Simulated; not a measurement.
# Density of states of AlP by PBE and PBEsol

AlP (space group F4̄3m, No. 216), with a = 5.451 Å. The same cell was run with PBE and PBEsol. Each set counts from its own valence-band top. Curves are smoothed (Gaussian, σ = 0.1 eV).

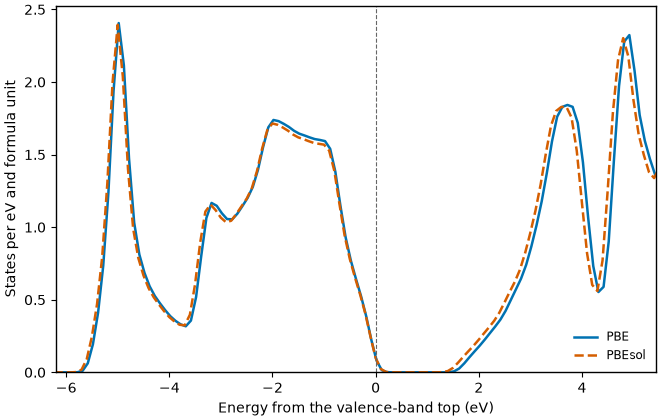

Means are taken over the group of filled bands that holds most of a shell.

| level | gap (eV) | mean energy of filled P 3p (eV) | mean energy of filled P 3s (eV) |
| --- | --- | --- | --- |
| PBE | 1.57 | −2.45 | −9.84 |
| PBEsol | 1.43 | −2.48 | −9.84 |

The gap is 0.14 eV wider with PBE. The mean energies in the table differ by less than 0.1 eV.

Unless a measurement is named, the values are calculated.

Measured cost of the runs behind these results (SCF, bands and DOS, AlP, 2 atoms, k-mesh 10×10×10, cutoff 420 eV, dense mesh 16×16×16), all on 4 threads of Intel Xeon Platinum 8581C at 2.10GHz (Emerald Rapids), shared host:

| level | wall time |
| --- | --- |
| PBE | 2.3 s |
| PBEsol | 1.3 s |
